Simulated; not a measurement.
# SrEuMgWO6 (F-43m): the equilibrium volume, part 3 of 3

At what volume is SrEuMgWO6 (F-43m) free of pressure?

DFT PBEsol+U (U_eff = 6 eV on Eu 4f), scalar-relativistic, plane waves, PAW. The steps go on from the part before.

## 4. Full relaxation

Input file input.yaml:

```yaml
crystal:
  lattice:
    - [0.0, 3.945214234, 3.945214234]
    - [3.945214234, 0.0, 3.945214234]
    - [3.945214234, 3.945214234, 0.0]
  atoms:
    - { symbol: Eu, position: [0.25, 0.25, 0.25], spin: 7.52 }
    - { symbol: Mg, position: [0.0, 0.0, 0.0] }
    - { symbol: O, position: [0.7425240228, 0.2574759772, 0.2574759772] }
    - { symbol: O, position: [0.2574759772, 0.7425240228, 0.7425240228] }
    - { symbol: O, position: [0.2574759772, 0.7425240228, 0.2574759772] }
    - { symbol: O, position: [0.7425240228, 0.2574759772, 0.7425240228] }
    - { symbol: O, position: [0.2574759772, 0.2574759772, 0.7425240228] }
    - { symbol: O, position: [0.7425240228, 0.7425240228, 0.2574759772] }
    - { symbol: Sr, position: [0.75, 0.75, 0.75] }
    - { symbol: W, position: [0.5, 0.5, 0.5] }
basis:
  ecutwfc: 420
kpoints:
  mp_grid: { grid: [6, 6, 6] }
hamiltonian:
  xc: pbesol
  hubbard: { sites: [{ species: Eu, l: f, u_eff: 6.0 }] }
scf:
  occupations: { method: gaussian, width: 0.02 }
  lower_state_search: "off"
output:
  forces: true
  stress: true
  eigenvalues: true
  populations: true
  hubbard: { sites: [{ species: Eu, l: f }] }
magnetization:
  spin_polarized: true
relax:
  adjacent_minimum: "off"
  f_tol: 0.005
  max_steps: 80
  cell: { stress_tol: 0.05 }
```

Launch:

```sh
> dft run input.yaml --threads 8 --pin off --max-ram 14336MiB --backend cpu --events-out ev --progress --plain --runs-dir out
```

Log:

```text
Warning: RAYON_NUM_THREADS=8 ignored (pool sized by the plan → 8); use --threads N
Eu: projections on atomic orbitals take those of the free atom [Kr 4d10] 4f7 5s2 5p6 5d0 6s2, of charge +0.00 (hamiltonian.pseudopotentials.projection_atoms); the dataset's partial waves leave at most 1.0e-3 of an orbital's norm unspanned inside its sphere
Mg: projections on atomic orbitals take those of the free atom [He] 2s2 2p6 3s2, of charge +0.00 (hamiltonian.pseudopotentials.projection_atoms); the dataset's partial waves leave at most 2.0e-8 of an orbital's norm unspanned inside its sphere
O: projections on atomic orbitals take those of the free atom [He] 2s2 2p4, of charge +0.00 (hamiltonian.pseudopotentials.projection_atoms); the dataset's partial waves leave at most 1.9e-8 of an orbital's norm unspanned inside its sphere
Sr: projections on atomic orbitals take those of the free atom [Ar 3d10] 4s2 4p6 5s2, of charge +0.00 (hamiltonian.pseudopotentials.projection_atoms); the dataset's partial waves leave at most 2.8e-6 of an orbital's norm unspanned inside its sphere
W: projections on atomic orbitals take those of the free atom [Kr 4d10 4f14] 5s2 5p6 5d4 6s2, of charge +0.00 (hamiltonian.pseudopotentials.projection_atoms); the dataset's partial waves leave at most 6.5e-5 of an orbital's norm unspanned inside its sphere
Engine: dft, aarch64-unknown-linux-gnu
Pseudopotentials: kind: paw
Pseudopotential: Eu, paw, valence charge 17, recommended cutoff 420 eV (normal), Eu.paw
Pseudopotential: Mg, paw, valence charge 10, recommended cutoff 420 eV (normal), Mg.paw
Pseudopotential: O, paw, valence charge 6, recommended cutoff 420 eV (normal), O.paw
Pseudopotential: Sr, paw, valence charge 10, recommended cutoff 420 eV (normal), Sr.paw
Pseudopotential: W, paw, valence charge 14, recommended cutoff 420 eV (normal), W.paw
Functional definition: PBEsol
  exchange = pbesol_x
  correlation = pbesol_c
Crystal: 10 atoms, lattice volume = 122.812 Å³
Basis set: ecut = 420 eV, 2421 PW (Γ), exchange–correlation on 80×80×80 points (8 copies of the dense FFT grid, shifted against one another)
Bands: 58, of which v1, the nominal top of the filled ones, is band 44 counted from 1 (43 counted from 0)
Symmetry: 24 space group operations
Space group: F-43m (ITA 216), of the structure as read, at distance tolerance 5.0e-5 Å
Magnetic group: BNS 216.74 (UNI 1576), of the structure as read, at distance tolerance 5.0e-5 Å
k-points: 16 of 216 (time reversal used)
Non-local potential: Eu, projectors of the file, l = 0: 3, l = 1: 2, l = 2: 2, l = 3: 3
Non-local potential: Mg, projectors of the file, l = 0: 3, l = 1: 2, l = 2: 1
Non-local potential: O, projectors of the file, l = 0: 2, l = 1: 2, l = 2: 1
Non-local potential: Sr, projectors of the file, l = 0: 3, l = 1: 2, l = 2: 2
Non-local potential: W, projectors of the file, l = 0: 3, l = 1: 2, l = 2: 2, l = 3: 1
PAW form: soft (Blöchl's): semilocal exchange-correlation on the pseudo side does not see the compensation charge
PAW frozen core: Eu, regenerated for the run's functional, and the local potential with it (the file was generated under x = pbe(κ = 0.804, μ = 0.2195149727645171), c = pbe(β = 0.06672455060314922))
PAW frozen core: Mg, regenerated for the run's functional, and the local potential with it (the file was generated under x = pbe(κ = 0.804, μ = 0.2195149727645171), c = pbe(β = 0.06672455060314922))
PAW frozen core: O, regenerated for the run's functional, and the local potential with it (the file was generated under x = pbe(κ = 0.804, μ = 0.2195149727645171), c = pbe(β = 0.06672455060314922))
PAW frozen core: Sr, regenerated for the run's functional, and the local potential with it (the file was generated under x = pbe(κ = 0.804, μ = 0.2195149727645171), c = pbe(β = 0.06672455060314922))
PAW frozen core: W, regenerated for the run's functional, and the local potential with it (the file was generated under x = pbe(κ = 0.804, μ = 0.2195149727645171), c = pbe(β = 0.06672455060314922))
PAW one-centre angular grid: Eu, 590 points (default); XC on 64 Gauss nodes
PAW one-centre angular grid: Mg, 110 points (default); XC on 64 Gauss nodes
PAW one-centre angular grid: O, 110 points (default); XC on 64 Gauss nodes
PAW one-centre angular grid: Sr, 110 points (default); XC on 64 Gauss nodes
PAW one-centre angular grid: W, 590 points (default); XC on 64 Gauss nodes
Initial density: superposition of atomic densities (chi_scale 0.1, normalization cell, long waves kept (reshape's long-wave potential 0.01 eV rms))
Starting moments: Σ|m| = 7.52 μB on 1 of 10 sites
Initial wavefunctions: pseudopotential atomic-orbital guess
Functional: x = pbesol(κ = 0.804, μ = 0.12345679012345678), c = pbesol(β = 0.046)
SCF iter   1: F=—  HF=-27704.422194 eV  |F-HF|=—  |Δ(HF+E_count)|=         —  Δρ=1.80e-1 (↑1.80e-1 ↓1.39e-1)  dr2=1.54e1  dr2_m=2.67e1  M=7.000 μB ∫|m|=7.257 μB  β_m=1.00  ethr=3.10e-3  ⟨swp⟩=8.6  Hψ=8980  notcnv=0
preconditioner: auto → Resta (q_TF=auto, 2.576 Å⁻¹)  ε∞=4.6  [insulator: Δε(μ)=3.944 eV  Ē_g=14.394 eV  σ=0.020 eV  W_gap=1.00  n_scr=26 (ndim 8)  ℏωp=27.4 eV  f_vac=0.000  D(μ)=0.00/eV (n_scr^D=0)  ε∞_Penn≈4.6]
spin=Collinear: Resta preconditioning applied to the charge; magnetization (m = ρ↑ − ρ↓) channel mixes plain (no charge-response kernel on spin).
SCF iter   2: F=—  HF=-27696.043905 eV  |F-HF|=—  |Δ(HF+E_count)|=    8.38e0  Δρ=3.94e-2 (↑3.94e-2 ↓2.73e-2)  dr2=4.60e0  dr2_m=4.84e-1  M=7.000 μB ∫|m|=7.137 μB  β_m=1.00  ethr=3.10e-3  ⟨swp⟩=3.2  Hψ=4367  notcnv=0  defer=189
SCF iter   3: F=—  HF=-27697.523794 eV  |F-HF|=—  |Δ(HF+E_count)|=    1.48e0  Δρ=1.33e-2 (↑1.33e-2 ↓1.29e-2)  dr2=7.26e-1  dr2_m=6.24e-3  M=7.000 μB ∫|m|=7.103 μB  β_m=1.00  ethr=3.10e-3  ⟨swp⟩=4.2  Hψ=3475  notcnv=0  defer=174
SCF iter   4: F=—  HF=-27700.105689 eV  |F-HF|=—  |Δ(HF+E_count)|=    2.58e0  Δρ=6.00e-3 (↑5.96e-3 ↓6.00e-3)  dr2=1.90e-1  dr2_m=2.24e-3  M=7.000 μB ∫|m|=7.107 μB  β_m=1.00  ethr=8.35e-4  ⟨swp⟩=3.5  Hψ=3640  notcnv=0  defer=183
SCF iter   5: F=—  HF=-27701.607417 eV  |F-HF|=—  |Δ(HF+E_count)|=    1.50e0  Δρ=4.34e-3 (↑4.34e-3 ↓3.79e-3)  dr2=8.92e-2  dr2_m=5.52e-3  M=7.000 μB ∫|m|=7.096 μB  β_m=0.30  ethr=2.18e-4  ⟨swp⟩=4.1  Hψ=3630  notcnv=0  defer=183
Mixer restart at iter 5: flushing history
spin-set hold released at iteration 5 (site moments contracting): the magnetisation degrees of freedom join the quasi-Newton model from the next iteration; the mixer history was flushed
SCF iter   6: F=—  HF=-27702.214928 eV  |F-HF|=—  |Δ(HF+E_count)|=   6.08e-1  Δρ=3.23e-3 (↑2.47e-3 ↓3.23e-3)  dr2=2.66e-2  dr2_m=3.65e-3  M=7.000 μB ∫|m|=7.095 μB  β_m=0.65  ethr=1.03e-4  ⟨swp⟩=3.2  Hψ=3240  notcnv=0  defer=182
SCF iter   7: F=—  HF=-27702.810053 eV  |F-HF|=—  |Δ(HF+E_count)|=   5.95e-1  Δρ=5.03e-3 (↑5.03e-3 ↓1.93e-3)  dr2=3.53e-2  dr2_m=8.05e-3  M=7.000 μB ∫|m|=7.088 μB  β_m=0.53  ethr=3.06e-5  ⟨swp⟩=3.4  Hψ=3386  notcnv=0  defer=182
SCF iter   8: F=—  HF=-27702.797595 eV  |F-HF|=—  |Δ(HF+E_count)|=   1.25e-2  Δρ=9.54e-4 (↑9.54e-4 ↓8.25e-4)  dr2=7.20e-4  dr2_m=8.06e-4  M=7.000 μB ∫|m|=7.093 μB  β_m=0.74  ethr=3.06e-5  ⟨swp⟩=3.5  Hψ=3535  notcnv=0  defer=190
SCF iter   9: F=—  HF=-27702.798504 eV  |F-HF|=—  |Δ(HF+E_count)|=   9.09e-4  Δρ=2.36e-4 (↑2.36e-4 ↓1.87e-4)  dr2=1.34e-4  dr2_m=3.69e-5  M=7.000 μB ∫|m|=7.094 μB  β_m=0.83  ethr=8.28e-7  ⟨swp⟩=2.1  Hψ=2685  notcnv=0  defer=190
SCF iter  10: F=—  HF=-27702.798510 eV  |F-HF|=—  |Δ(HF+E_count)|=   6.39e-6  Δρ=1.23e-4 (↑1.23e-4 ↓8.89e-5)  dr2=4.77e-5  dr2_m=1.38e-6  M=7.000 μB ∫|m|=7.095 μB  β_m=0.76  ethr=1.54e-7  ⟨swp⟩=2.1  Hψ=2685  notcnv=0  defer=190
SCF iter  11: F=—  HF=-27702.798510 eV  |F-HF|=—  |Δ(HF+E_count)|=   7.03e-7  Δρ=3.49e-5 (↑3.24e-5 ↓3.49e-5)  dr2=8.74e-6  dr2_m=1.41e-8  M=7.000 μB ∫|m|=7.095 μB  β_m=0.83  ethr=5.48e-8  ⟨swp⟩=2.0  Hψ=2709  notcnv=0  defer=190
SCF iter  12: F=—  HF=-27702.798508 eV  |F-HF|=—  |Δ(HF+E_count)|=   1.63e-6  Δρ=1.20e-5 (↑1.20e-5 ↓1.20e-5)  dr2=9.65e-7  dr2_m=2.15e-9  M=7.000 μB ∫|m|=7.095 μB  β_m=0.77  ethr=1.00e-8  ⟨swp⟩=2.5  Hψ=2757  notcnv=0  defer=190
SCF iter  13: F=-27702.798508 eV  HF=-27702.798508 eV  |F-HF|=2.42e-8  |Δ(HF+E_count)|=   2.30e-7  Δρ=2.65e-6 (↑2.65e-6 ↓2.58e-6)  dr2=4.56e-8  dr2_m=2.09e-10  M=7.000 μB ∫|m|=7.095 μB  ethr=1.15e-10  ⟨swp⟩=15.3  Hψ=11643  notcnv=0
SCF 1 converged in 13 iterations: F = -27702.798508 eV  dr2 = 4.56e-8
relax step   1: F+E_penalty+E_count = -27702.79850788 eV  Δ(F+E_penalty+E_count) = +0.000e0 eV  max|allowed force component| = 7.638e-3 eV/Å  Δτ_max = 0.0000 Å  P = -0.083 GPa  Ω = 122.812 Å³  (13 SCF iters, dr2 threshold 1.00e-7 eV, accepted)
[... 13 lines left out ...]
relax step   2: F+E_penalty+E_count = -27702.79879374 eV  Δ(F+E_penalty+E_count) = -2.859e-4 eV  max|allowed force component| = 5.282e-3 eV/Å  Δτ_max = 0.0002 Å  P = -0.012 GPa  Ω = 122.749 Å³  energy of the carried Pulay correction = +2.584e-4 eV  (5 SCF iters, dr2 threshold 1.71e-8 eV, accepted)
[... 10 lines left out ...]
relax step   3: F+E_penalty+E_count = -27702.79888629 eV  Δ(F+E_penalty+E_count) = -9.255e-5 eV  max|allowed force component| = 3.786e-4 eV/Å  Δτ_max = 0.0002 Å  P = +0.001 GPa  Ω = 122.728 Å³  energy of the carried Pulay correction = +3.473e-4 eV  (5 SCF iters, dr2 threshold 1.74e-9 eV, accepted)
[... 10 lines left out ...]
relax step   4: F+E_penalty+E_count = -27702.79888629 eV  Δ(F+E_penalty+E_count) = -1.164e-10 eV  max|allowed force component| = 3.775e-4 eV/Å  Δτ_max = 0.0000 Å  P = -0.003 GPa  Ω = 122.728 Å³  stress off target by 2.88e-3 GPa  SCF on the basis re-selected at this cell (its energy is not comparable with the rows above)  (4 SCF iters)
basis re-selected at this cell: Δ(F+E_penalty+E_count) = -1.164e-10 eV, ΔP = -0.004 GPa vs the last step (what re-selecting the basis moved, of the pressure what is left beyond the Pulay correction that the steps carried, after the strain that the cell walked since its last selection, with what the two solves' SCF thresholds leave and, on support functions, any second-order correction that the steps lacked; it is no measure of the basis error at this ecutwfc). This SCF's stress stands 2.88e-3 GPa from its target on what of the cell is left free (relax.cell.stress_tol is 5.00e-2 GPa) and its largest allowed force component is 3.78e-4 eV/Å (relax.f_tol is 5.00e-3 eV/Å): within both
SCF converged after 4 iterations
Magnetization: 7.0000 μB (47.0000 up, 40.0000 down)
Absolute magnetization: 7.0949 μB (∫|ρ↑−ρ↓|, with the PAW one-centre terms)
Spin contamination: 0.0064 ħ² per cell (⟨S²⟩ above its minimum at these occupations)
Per-site moments (μB) at R_I (Å): [(6.8348851719288914, 1.1507352539759668), (0.00026622230110251227, 0.8376760712325068), (-0.007694994682269995, 0.7893505329323625), (-0.007694994682269779, 0.7893505329323621), (-0.0076949946822701155, 0.7893505329323625), (-0.007694994682269606, 0.7893505329323621), (-0.007694994682269904, 0.7893505329323627), (-0.007694994682270399, 0.7893505329323621), (0.0017269738031403894, 1.1507352539759668), (0.005980251435711838, 0.7893505329323621)]
Free energy (F): -27702.798886 eV
Harris-Foulkes:  -27702.798886 eV  (|F-HF|=6.91e-11)
Internal energy: -27702.798886 eV  (E = F + TS)
E sigma→0 (E₀):  -27702.798886 eV
Fermi energy:    12.315295 eV
--- Per-component energies (eV) ---
  E_band       = -464.753310
  E_kinetic    = 2174.986744
  E_local      = -6437.300515  (includes V_loc(G=0)·N_el)
  E_nonlocal   = 1073.676297
  E_hartree    = 2293.490688
  E_xc         = -1081.798887
  E_vxc        = -1204.920844  (∫ρ·V_xc dr)
  E_hubbard    = 0.134032  (on-site DFT+U / exact-exchange correction)
  E_vhub       = -20.722990  (the Hubbard potential's part of the band-sum identity)
  E_paw        = -18566.402512  (= ΣΔE_a)
  E_vpaw       = -637.467913  (= ΣTr[D̂ρ^β])
  E_aug_tail   = 0.014642  (compensation charges beyond the density's cutoff)
  E_ewald      = -7160.812936
  E_core_change = 1.213560  (= ΣΔE_core)
  E_smearing   = -0.000000  (= −TS)
  E_closure    = -0.000000  (closes the sum)
  Σ components = -27702.798886   (vs F -27702.798886, Δ=0.00e0)
--- Forces (eV/Å), atoms counted from 1 ---
  atom   1  Eu    -0.00000000    -0.00000000    -0.00000000
  atom   2  Mg    -0.00000000    -0.00000000    -0.00000000
  atom   3  O     -0.00037751    -0.00000000     0.00000000
  atom   4  O      0.00037751     0.00000000     0.00000000
  atom   5  O     -0.00000000    -0.00037751     0.00000000
  atom   6  O      0.00000000     0.00037751    -0.00000000
  atom   7  O     -0.00000000    -0.00000000    -0.00037751
  atom   8  O      0.00000000     0.00000000     0.00037751
  atom   9  Sr    -0.00000000     0.00000000     0.00000000
  atom  10  W      0.00000000     0.00000000     0.00000000
  max |Σ_I F_I| component: 1.35e-17 eV/Å
--- Stress (GPa, compression-positive) ---
       -0.002882      -0.000000      -0.000000
       -0.000000      -0.002882       0.000000
       -0.000000       0.000000      -0.002882
  P = ⅓ Tr σ = -0.0029 GPa (-0.029 kbar)
--- Band table (eV; the first three rows and the last of 32) ---
  k-point 0 ↑: bands = ["-63.9850", "-61.4234", "-28.3856", "-28.3856", "-28.3856", "-28.2947", "-28.2947", "-28.2947", "-27.5020", "-22.4210", "-7.3844", "-6.4905", "-6.4905", "-6.4905", "-6.3276", "-6.3276", "-5.7707", "-5.7707", "-5.7707", "-4.5785", "-4.5785", "-4.5785", "4.7320", "5.9943", "5.9943", "5.9943", "6.1752", "6.1752", "7.2327", "7.2327", "7.2327", "8.8822", "8.8822", "8.8822", "9.7530", "9.7530", "9.7530", "10.1195", "10.1195", "10.1195", "11.1190", "11.1190", "11.1190", "11.1546", "11.4766", "11.4766", "11.4766", "13.2429", "13.2429", "13.2429", "15.0992", "15.0992", "15.6964", "16.5890", "16.5890", "16.5890", "18.2406", "18.2406"]
[... 3 lines left out ...]
Occupation matrices written to <dir>
--- Relaxed structure (3 steps of the walk, 3 accepted, 1 SCFs on fresh bases) ---
  F+E_penalty+E_count = -27702.79888629 eV   max|allowed force component| = 3.775e-4 eV/Å   (the final SCF, on the basis selected at the relaxed cell)
  cell:  # Å, volume = 122.7276 Å³
    - [-1.3502735887173312e-33, 3.944306919187562, 3.944306919187562]
    - [3.944306919187562, 2.619339685660389e-33, 3.944306919187562]
    - [3.944306919187562, 3.944306919187562, 1.1687509600454256e-33]
  atoms:
    - { symbol: Eu, position: [0.24999999999999997, 0.24999999999999997, 0.24999999999999997] }
    - { symbol: Mg, position: [-6.870363104377228e-22, -1.410593220986745e-37, 6.870363104377318e-22] }
    - { symbol: O, position: [0.7425745623678739, 0.25742543763212594, 0.257425437632126] }
    - { symbol: O, position: [0.257425437632126, 0.7425745623678738, 0.7425745623678738] }
    - { symbol: O, position: [0.25742543763212594, 0.7425745623678739, 0.257425437632126] }
    - { symbol: O, position: [0.7425745623678738, 0.257425437632126, 0.7425745623678738] }
    - { symbol: O, position: [0.25742543763212594, 0.25742543763212594, 0.7425745623678739] }
    - { symbol: O, position: [0.7425745623678738, 0.7425745623678738, 0.257425437632126] }
    - { symbol: Sr, position: [0.7499999999999999, 0.7499999999999999, 0.7499999999999999] }
    - { symbol: W, position: [0.49999999999999994, 0.49999999999999994, 0.49999999999999994] }
--- Löwdin populations: 10 sites ---
  site symbol       q [e]    m [muB]
     0     Eu     16.5975     7.0146
     1     Mg      8.3917     0.0004
     2      O      6.8316    -0.0061
     3      O      6.8316    -0.0061
     4      O      6.8316    -0.0061
     5      O      6.8316    -0.0061
     6      O      6.8316    -0.0061
     7      O      6.8316    -0.0061
     8     Sr      8.2203     0.0008
     9      W     12.2633     0.0150
  spilling = 0.006176 (of n_electrons = 87.000000)
--- Occupation matrices: 1 shell (run DFT+U table (all-electron-ortho-atomic); ε = 1.14e-5) ---
  Eu0 f_4F: site group Td (-43m)
  Eu0 f_4F up     Tr n = 6.9761  λ = 0.990 0.997 0.997 0.997 0.998 0.998 0.998  [xyz 1.00 (A2u 1.00) A1(1.00) | 3× z(x2-y2) 0.33 (T2u 1.00) T1(1.00) | 3× z3 0.33 (T1u 1.00) T2(1.00)]
  Eu0 f_4F dn     Tr n = 0.0210  λ = 0.002 0.002 0.002 0.002 0.004 0.004 0.004  [3× z3 0.33 (T1u 1.00) T2(1.00) | xyz 1.00 (A2u 1.00) A1(1.00) | 3× z(x2-y2) 0.33 (T2u 1.00) T1(1.00)]
  Tr n, λ and their labels are of the run-group-symmetrised matrices; stabiliser: 24 of 48 elements of G0×{1,Θ} (closed), max defect 7.1e-15 at τ = 2.4e-6
```

It took 20 s on 8 threads of Arm Neoverse V1, shared host; peak memory 0.87 GiB.

Step by step:

| step | energy from step 1 (meV/atom) | largest force component (eV/Å) | pressure (GPa) | volume (Å³/atom) |
| --- | --- | --- | --- | --- |
| 1 | 0.0 | 0.008 | -0.08 | 12.281 |
| 2 | 0.0 | 0.005 | -0.01 | 12.275 |
| 3 | 0.0 | 0.000 | 0.00 | 12.273 |
| 4 | 0.0 | 0.000 | 0.00 | 12.273 |

Step 1 is the start. Step 4 repeats the geometry before it on a plane-wave basis chosen anew for the final cell, which leaves the energy as it was. The run keeps the 24 symmetry operations that it found, so it can't reach a distortion that breaks them.

Read off: volume 12.273 Å³/atom, pressure 0.00 GPa, gap on the mesh 1.68 eV, spin moments in the atoms' spheres Eu 6.83 μB.

## 5. The way to zero pressure

| step | level | mesh | relaxed | volume (Å³/atom) | pressure (GPa) |
| --- | --- | --- | --- | --- | --- |
| 2 | PBEsol+U | 4×4×4 | nothing | 13.005 | -9.97 |
| 3 | PBEsol+U | 4×4×4 | all | 12.281 | -0.08 |
| 4 | PBEsol+U | 6×6×6 | all | 12.273 | 0.00 |

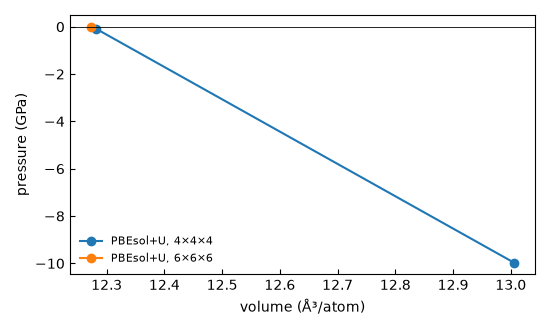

Pressure against volume, run by run.

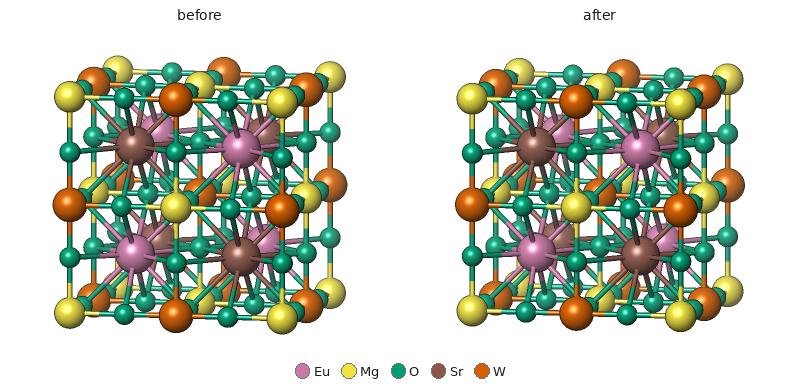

The structure before (left) and after (right), at one scale. Drawn in the start's conventional cell.

The cell before and after:

| cell as typed | before | after | change |
| --- | --- | --- | --- |
| a (Å) | 5.687 | 5.578 | -1.9 % |
| b (Å) | 5.687 | 5.578 | -1.9 % |
| c (Å) | 5.687 | 5.578 | -1.9 % |
| volume (Å³/atom) | 13.005 | 12.273 | -5.6 % |
| shortest distance (Å) | 1.959 | 1.914 | -2.3 % |
| space group | F-43m | F-43m | same |

## 6. Summary of results

What follows sums up all 3 parts. Changes of volume or cell count from the first structure of part 1.

| quantity | value |
| --- | --- |
| volume | 12.273 Å³/atom |
| pressure | 0.00 GPa |
| conventional cell | a = 7.889 Å, b = 7.889 Å, c = 7.889 Å, α = 90.00°, β = 90.00°, γ = 90.00° |
| gap on the mesh | 1.68 eV |
| spin moments in spheres | Eu 6.83 μB |

In words: Over the 3 runs shown the cell moved from 13.01 to 12.27 Å³/atom, a change of -5.6 %, where the pressure is zero within 0.01 GPa. Open d and f shells can converge to several self-consistent states; these numbers belong to the ones reached here. Spin–orbit coupling is left out, though the cell holds W; in elements this heavy it can shift levels and gaps by tenths of an eV.
